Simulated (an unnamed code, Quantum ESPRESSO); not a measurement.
## MgTe (Fm-3m): zone-centre phonons

Which modes does MgTe (Fm-3m) have at the zone centre?

Main program and level: Quantum ESPRESSO 7.5; DFT LDA, scalar-relativistic, plane waves, PseudoDojo norm-conserving pseudopotentials.

**1. Starting point**

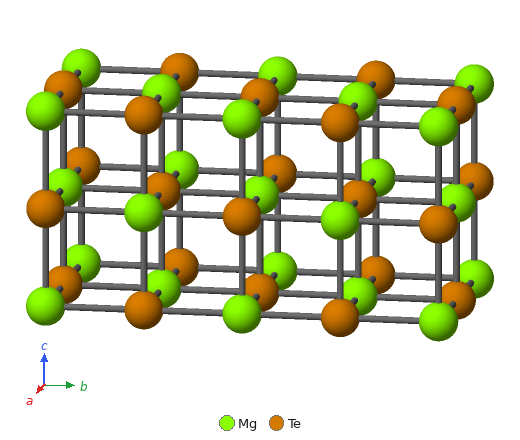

The cell as given, slightly off an axis (magnesium green, tellurium orange). 1×2×1 cells are drawn. This picture shows the conventional cell, with its axes. Some periodic images of atoms are drawn too.

**2. A probe with smearing**

Before anything dear is run, a loose run with smearing shows whether this is a metal and how far the cell is from rest.

Contents of probe.in:

```
&control
   calculation = 'scf'
   prefix = 'x'
   outdir = './tmp'
   pseudo_dir = './pseudo'
   tprnfor = .true.
   tstress = .true.
   verbosity = 'high'
/
&system
   ibrav = 2
   celldm(1) = 11.2340258
   nat = 2
   ntyp = 2
   ecutwfc = 84.0
   occupations = 'smearing'
   smearing = 'gaussian'
   degauss = 0.01
/
&electrons
   conv_thr = 1.0d-07
   mixing_beta = 0.7
   electron_maxstep = 100
/
ATOMIC_SPECIES
 Mg     24.3050  Mg.upf
 Te    127.6000  Te.upf
ATOMIC_POSITIONS crystal
 Mg     0.000000000   0.000000000   0.000000000
 Te     0.500000000   0.500000000   0.500000000
K_POINTS automatic
 6 6 6 0 0 0
```

Launch:

```sh
$ OMP_NUM_THREADS=1 mpirun -n 4 pw.x -nk 4 -in probe.in > probe.out
```

What it wrote:

```text
[banners, grids, parts of the stress and lines that vanish by symmetry left out]
Program PWSCF v.7.5
     bravais-lattice index     =            2
     lattice parameter (alat)  =      11.2340  a.u.
[...]
kinetic-energy cutoff     =      84.0000  Ry
     charge density cutoff     =     336.0000  Ry
     scf convergence threshold =      1.0E-07
[...]
Exchange-correlation= SLA  PW   NOGX NOGC
                           (   1   4   0   0   0   0   0)
[...]
48 Sym. Ops., with inversion, found
[...]
(     0          1          0      )
                  (     0          0          1      )
[...]
(  0.0000000  1.0000000  0.0000000 )
                  (  0.0000000  0.0000000  1.0000000 )
[...]
(     1          0         -1      )
                  (     0          0         -1      )
[...]
(  0.0000000 -1.0000000  0.0000000 )
[...]
(     0          1         -1      )
                  (     0          1          0      )
[...]
( -1.0000000  0.0000000  0.0000000 )
                  (  0.0000000  1.0000000  0.0000000 )
[...]
number of k points=    16  Gaussian smearing, width (Ry)=  0.0100
[...]
End of self-consistent calculation
[...]
the Fermi energy is     7.7719 ev
!    total energy              =    -327.94608804 Ry
[...]
convergence has been achieved in   6 iterations
[...]
atom    1 type  1   force =     0.00000000    0.00000000   -0.00000000
     atom    2 type  2   force =    -0.00000000   -0.00000000   -0.00000000
[...]
Total force =     0.000000     Total SCF correction =     0.000000
[...]
total   stress  (Ry/bohr**3)                   (kbar)     P=      -23.12
[...]
XML data file, charge density, pseudopotentials, collected wavefunctions

   JOB DONE.
```

Elapsed: 4.1 s, on 4 MPI ranks of Arm Neoverse V2, shared host.

Numbers from this step:

| Property | Result |
| --- | --- |
| volume per atom | 26.26 Å³ |
| pressure | -2.312 GPa |
| gap on the k-mesh | 0.3547 eV |

A gap of 0.35 eV opens on this mesh, so the crystal is taken as an insulator; the start stands at -2.3 GPa.

**3. Relaxation**

Frequencies change by per cents with a per cent of volume, so the structure is first brought to rest at this level of theory.

Contents of relax.in:

```
&control
   calculation = 'vc-relax'
   prefix = 'x'
   outdir = './tmp'
   pseudo_dir = './pseudo'
   tprnfor = .true.
   tstress = .true.
   forc_conv_thr = 2.0d-05
   etot_conv_thr = 1.0d-07
   nstep = 40
/
&system
   ibrav = 2
   celldm(1) = 11.2340258
   nat = 2
   ntyp = 2
   ecutwfc = 84.0
   occupations = 'fixed'
   nbnd = 15
/
&electrons
   conv_thr = 1.0d-11
   mixing_beta = 0.7
   electron_maxstep = 100
/
&ions
/
&cell
   press_conv_thr = 0.1
/
ATOMIC_SPECIES
 Mg     24.3050  Mg.upf
 Te    127.6000  Te.upf
ATOMIC_POSITIONS crystal
 Mg     0.000000000   0.000000000   0.000000000
 Te     0.500000000   0.500000000   0.500000000
K_POINTS automatic
 10 10 10 0 0 0
```

Launch:

```sh
$ OMP_NUM_THREADS=1 mpirun -n 4 pw.x -nk 4 -in relax.in > relax.out
```

What it wrote:

```text
[banners, grids, parts of the stress and lines that vanish by symmetry left out]
[banner, memory and clock lines left out]
Program PWSCF v.7.5

[...]
kinetic-energy cutoff     =      84.0000  Ry
     charge density cutoff     =     336.0000  Ry
     scf convergence threshold =      1.0E-11
[...]
energy convergence thresh.=      1.0E-07
     force convergence thresh. =      2.0E-05
     press convergence thresh. =      1.0E-01
     Exchange-correlation= SLA  PW   NOGX NOGC
                           (   1   4   0   0   0   0   0)
[...]
48 Sym. Ops., with inversion, found
[...]
number of k points=    47
[...]
End of self-consistent calculation
[...]
highest occupied, lowest unoccupied level (ev):     7.5864    7.9463
!    total energy              =    -327.94682562 Ry
[...]
convergence has been achieved in  10 iterations
[...]
atom    1 type  1   force =     0.00000000    0.00000000    0.00000000
     atom    2 type  2   force =     0.00000000    0.00000000    0.00000000
     Total force =     0.000000     Total SCF correction =     0.000000
[...]
total   stress  (Ry/bohr**3)                   (kbar)     P=      -23.56
[...]
number of bfgs steps    =   0
[...]
CELL_PARAMETERS (alat= 11.23402580)
[...]
ATOMIC_POSITIONS (crystal)
Mg               0.0000000000        0.0000000000        0.0000000000
Te               0.5000000000        0.5000000000        0.5000000000
[...]
New effective cutoffs (rho, wfc):  338.04   84.67
[...]
End of self-consistent calculation
[...]
highest occupied, lowest unoccupied level (ev):     7.7432    8.1108
!    total energy              =    -327.94742825 Ry
[...]
convergence has been achieved in   6 iterations
[...]
atom    1 type  1   force =     0.00000000    0.00000000    0.00000000
     atom    2 type  2   force =     0.00000000    0.00000000    0.00000000
     Total force =     0.000000     Total SCF correction =     0.000000
[...]
total   stress  (Ry/bohr**3)                   (kbar)     P=      -18.21
[...]
number of bfgs steps    =   1
[...]
CELL_PARAMETERS (alat= 11.23402580)
[...]
ATOMIC_POSITIONS (crystal)
Mg               0.0000000000        0.0000000000        0.0000000000
Te               0.5000000000        0.5000000000        0.5000000000
[...]
New effective cutoffs (rho, wfc):  342.15   85.70
[...]
End of self-consistent calculation
[...]
highest occupied, lowest unoccupied level (ev):     7.9851    8.3626
!    total energy              =    -327.94802688 Ry
[...]
convergence has been achieved in   8 iterations
[...]
atom    1 type  1   force =    -0.00000000   -0.00000000    0.00000000
     atom    2 type  2   force =     0.00000000    0.00000000    0.00000000
     Total force =     0.000000     Total SCF correction =     0.000000
[...]
total   stress  (Ry/bohr**3)                   (kbar)     P=       -9.63
[...]
number of bfgs steps    =   2
[...]
CELL_PARAMETERS (alat= 11.23402580)
[...]
ATOMIC_POSITIONS (crystal)
[...]
New effective cutoffs (rho, wfc):  346.74   86.85
[...]
End of self-consistent calculation
[...]
highest occupied, lowest unoccupied level (ev):     8.2568    8.6449
!    total energy              =    -327.94823941 Ry
[...]
convergence has been achieved in   8 iterations
[...]
atom    1 type  1   force =     0.00000000   -0.00000000    0.00000000
     atom    2 type  2   force =     0.00000000   -0.00000000   -0.00000000
     Total force =     0.000000     Total SCF correction =     0.000000
[...]
total   stress  (Ry/bohr**3)                   (kbar)     P=        0.61
[...]
number of bfgs steps    =   3
[...]
CELL_PARAMETERS (alat= 11.23402580)
[...]
ATOMIC_POSITIONS (crystal)
[...]
New effective cutoffs (rho, wfc):  346.47   86.78
[...]
End of self-consistent calculation
[...]
highest occupied, lowest unoccupied level (ev):     8.2406    8.6281
!    total energy              =    -327.94824021 Ry
[...]
convergence has been achieved in   6 iterations
[...]
atom    1 type  1   force =    -0.00000000   -0.00000000   -0.00000000
     atom    2 type  2   force =     0.00000000    0.00000000    0.00000000
     Total force =     0.000000     Total SCF correction =     0.000000
[...]
total   stress  (Ry/bohr**3)                   (kbar)     P=       -0.02
[...]
number of bfgs steps    =   4
[...]
small trust_radius: resetting bfgs history
[...]
CELL_PARAMETERS (alat= 11.23402580)
[...]
ATOMIC_POSITIONS (crystal)
[...]
New effective cutoffs (rho, wfc):  346.47   86.79
[...]
End of self-consistent calculation
[...]
highest occupied, lowest unoccupied level (ev):     8.2407    8.6283
!    total energy              =    -327.94824021 Ry
[...]
convergence has been achieved in   3 iterations
[...]
atom    1 type  1   force =     0.00000000    0.00000000   -0.00000000
     atom    2 type  2   force =     0.00000000    0.00000000   -0.00000000
     Total force =     0.000000     Total SCF correction =     0.000000
[...]
total   stress  (Ry/bohr**3)                   (kbar)     P=       -0.01
[...]
bfgs converged in   6 scf cycles and   5 bfgs steps
[...]
End of BFGS Geometry Optimization
     Final enthalpy           =    -327.9482402079 Ry
     File ./tmp/x.bfgs deleted, as requested
[...]
CELL_PARAMETERS (alat= 11.23402580)
[...]
ATOMIC_POSITIONS (crystal)
Mg               0.0000000000       -0.0000000000       -0.0000000000
Te               0.5000000000        0.5000000000        0.5000000000
[...]
Final scf calculation at the relaxed structure.
[...]
kinetic-energy cutoff     =      84.0000  Ry
     charge density cutoff     =     336.0000  Ry
     scf convergence threshold =      1.0E-13
[...]
press convergence thresh. =      1.0E-01
     Exchange-correlation= SLA  PW   NOGX NOGC
                           (   1   4   0   0   0   0   0)
[...]
48 Sym. Ops., with inversion, found
[...]
number of k points=    47
[...]
c_bands:  1 eigenvalues not converged
     c_bands:  1 eigenvalues not converged
[...]
End of self-consistent calculation
[...]
highest occupied, lowest unoccupied level (ev):     8.2407    8.6283
!    total energy              =    -327.94822080 Ry
[...]
convergence has been achieved in  11 iterations
[...]
atom    1 type  1   force =     0.00000000    0.00000000    0.00000000
     atom    2 type  2   force =     0.00000000    0.00000000    0.00000000
     Total force =     0.000000     Total SCF correction =     0.000000
[...]
total   stress  (Ry/bohr**3)                   (kbar)     P=       -0.14
[...]
XML data file, charge density, pseudopotentials, collected wavefunctions
```

Run time: 69 s. Hardware: 4 MPI ranks; 4.6 min of CPU time.

Relaxation path:

```
step  energy less that of the first step (eV)  largest force (eV/Å)  pressure (GPa)  volume (Å³)
   1                                   0.0000                0.0000           -2.36        52.52
   2                                  -0.0082                0.0000           -1.82        51.89
   3                                  -0.0163                0.0000           -0.96        50.96
   4                                  -0.0192                0.0000            0.06        49.95
   5                                  -0.0192                0.0000            0.00        50.01
   6                                  -0.0192                0.0000            0.00        50.01
   7                                  -0.0190                0.0000           -0.01        50.01
```

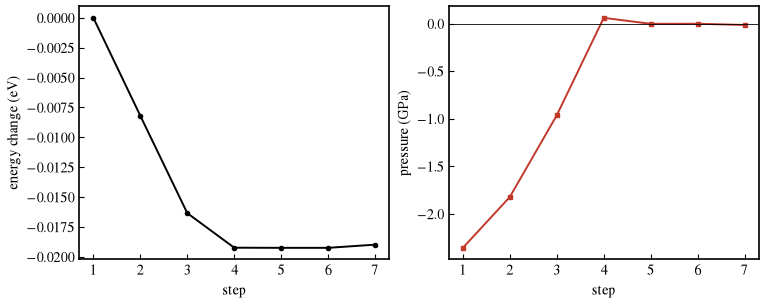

Energy and pressure along the relaxation.

| conventional cell, symmetrised | before | after | change |
| --- | --- | --- | --- |
| a (Å) | 5.945 | 5.849 | -1.6 % |
| b (Å) | 5.945 | 5.849 | -1.6 % |
| c (Å) | 5.945 | 5.849 | -1.6 % |
| volume (Å³/atom) | 26.26 | 25.01 | -4.8 % |

The relaxed structure:

```xyz
2
Lattice="-2.9243 0.0000 2.9243 0.0000 2.9243 2.9243 -2.9243 2.9243 0.0000" Properties=species:S:1:pos:R:3 pbc="T T T"
Mg    0.0000    0.0000    0.0000
Te   -2.9243    2.9243    2.9243
```

The last row of the table of steps is pw.x's closing run on a basis chosen anew for the final cell, so its energy can jump.

Read from the output:

```
volume per atom   : 25.01 Å³
pressure          : -0.01400 GPa
gap on the k-mesh : 0.3876 eV
```

The volume changes by -4.8 % from the cell with which this run began.

**4. Self-consistent run for the response**

Perturbation theory inherits every error of the wavefunctions, so the threshold is set near the limit of the arithmetic. With a gap, occupations are fixed, which also allows the response to an electric field.

Contents of scf.in:

```
&control
   calculation = 'scf'
   prefix = 'x'
   outdir = './tmp'
   pseudo_dir = './pseudo'
   tprnfor = .true.
   tstress = .true.
/
&system
   ibrav = 2
   celldm(1) = 11.05210297
   nat = 2
   ntyp = 2
   ecutwfc = 84.0
   occupations = 'fixed'
   nbnd = 15
/
&electrons
   conv_thr = 1.0d-12
   mixing_beta = 0.7
   electron_maxstep = 100
/
ATOMIC_SPECIES
 Mg     24.3050  Mg.upf
 Te    127.6000  Te.upf
ATOMIC_POSITIONS crystal
 Mg     0.000000000   0.000000000   0.000000000
 Te     0.500000000   0.500000000   0.500000000
K_POINTS automatic
 12 12 12 0 0 0
```

Launch:

```sh
$ OMP_NUM_THREADS=1 mpirun -n 4 pw.x -nk 4 -in scf.in > scf.out
```

What it wrote:

```text
[banners, grids, parts of the stress and lines that vanish by symmetry left out]
[banner, memory and clock lines left out]
Program PWSCF v.7.5

[...]
kinetic-energy cutoff     =      84.0000  Ry
     charge density cutoff     =     336.0000  Ry
     scf convergence threshold =      1.0E-12
[...]
Exchange-correlation= SLA  PW   NOGX NOGC
                           (   1   4   0   0   0   0   0)
[...]
48 Sym. Ops., with inversion, found
[...]
number of k points=    72
[...]
End of self-consistent calculation
[...]
highest occupied, lowest unoccupied level (ev):     8.2441    8.6283
!    total energy              =    -327.94823480 Ry
[...]
convergence has been achieved in  11 iterations
[...]
atom    1 type  1   force =     0.00000000    0.00000000    0.00000000
     atom    2 type  2   force =     0.00000000    0.00000000   -0.00000000
     Total force =     0.000000     Total SCF correction =     0.000000
[...]
total   stress  (Ry/bohr**3)                   (kbar)     P=       -0.15
[...]
XML data file, charge density, pseudopotentials, collected wavefunctions
```

It took 23 s on 4 MPI ranks; 91 s of CPU time.

This step gave:

- pressure: -0.015 GPa
- gap on the k-mesh: 0.3842 eV

The cell stands at -0.015 GPa, close enough for phonons.

(Part 1 of 3 ends here.)

[Host names and launcher messages were left out of these logs when they were recorded.]

[Logs are printed without paths, hosts, clocks, repeated set-up lines and the standing remarks that a program may print on its own settings, such as how far it seeks lower states.]

[Hosts, paths, dates, database ids (printed as entryN), source tags and the programs' standing remarks are cut or masked in the printed files.]
